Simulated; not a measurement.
# Cd_Al in Al₂O₃: formation energy and charge states

Cd on an Al site (Cd_Al) in Al₂O₃ (R3̄c), in a supercell of 80 atoms, by PBEsol. Formation energies are given with chemical potentials of the pure elements. For Al that is the Al-rich limit. Other conditions shift all charge states alike, by an amount that depends on the compounds of Cd too. Each straight piece belongs to one charge state, whose charge is the slope; dots mark the transition levels.

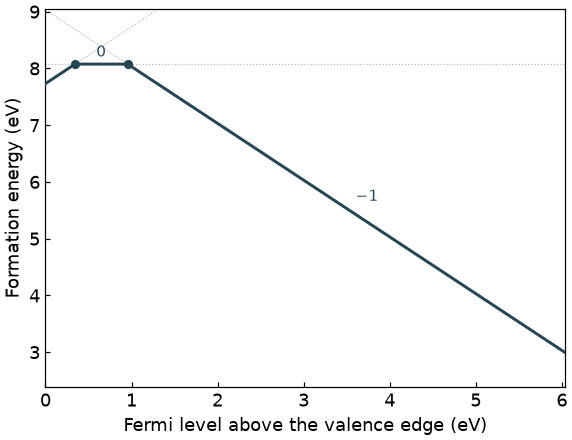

From the valence edge to the conduction edge the lowest charge state goes +1 → 0 → −1. The transition levels are ε(+1/0) = 0.34 eV and ε(0/−1) = 0.95 eV above the valence edge.

```
charge state  formation energy at the valence edge (eV)  at the conduction edge (eV)
          +1                                       7.73                        13.77
           0                                       8.07                         8.07
          −1                                       9.03                         2.99
```

Charge states from +1 to −1 were run. Charged states carry corrections for the periodic images and the potential's zero, of up to 0.50 eV. PBEsol gives a gap of 6.04 eV, probably less than the measured one, and it can misplace deep levels by an eV or more. Cd is taken from the pure element. If one of its compounds is more stable under these conditions, the defect costs more, by the same amount in every charge state.

Values given without a source come from calculations.

Wall times in the study that this comes from, which may hold more runs than are used here, all on 4 threads of Arm Neoverse V1, shared host:

| run | level | formula | atoms | charge | k-mesh | cutoff | runs | wall time |
| --- | --- | --- | --- | --- | --- | --- | --- | --- |
| relaxation of atoms | PBEsol | Al31CdO48 | 80 | -1 | 1×1×1 | 420 eV | 1 | 85 s |
| relaxation of atoms | PBEsol, spin-polarised | Al31CdO48 | 80 | 0 | 1×1×1 | 420 eV | 1 | 2.5 min |
| relaxation of atoms | PBEsol | Al31CdO48 | 80 | +1 | 1×1×1 | 420 eV | 1 | 66 s |
| relaxation of atoms | PBEsol, spin-polarised | Al31CdO48 | 80 | +1 | 1×1×1 | 420 eV | 1 | 1.8 min |
| relaxation of atoms and bands | PBEsol | Al2O3 | 10 | 0 | 2×2×2 | 420 eV | 1 | 2.6 s |
| SCF, from a saved state | PBEsol | Al31CdO48 | 80 | -1 | 2×2×2 | 420 eV | 1 | 71 s |
| SCF, from a saved state | PBEsol, spin-polarised | Al31CdO48 | 80 | 0 | 2×2×2 | 420 eV | 3 | 2.6 to 3.1 min each |
| SCF and fields at the nuclei, from a saved state | PBEsol, spin-polarised | Al31CdO48 | 80 | 0 | 2×2×2 | 420 eV | 1 | 2.8 min |
| SCF, from a saved state | PBEsol | Al31CdO48 | 80 | +1 | 2×2×2 | 420 eV | 1 | 68 s |
| SCF and fields at the nuclei, from a saved state | PBEsol, spin-polarised | Al31CdO48 | 80 | +1 | 2×2×2 | 420 eV | 1 | 2.8 min |
| SCF and bands | PBEsol | Al2O3 | 10 | 0 | 4×4×4 | 420 eV | 1 | 2.8 s |
| place-levels (post-processing) | PBEsol | Al31CdO48 | 80 | 0 | – | – | 1 | 0.5 s |

Each time is that of one step. Some steps read the files of earlier runs, which need not all be listed here.
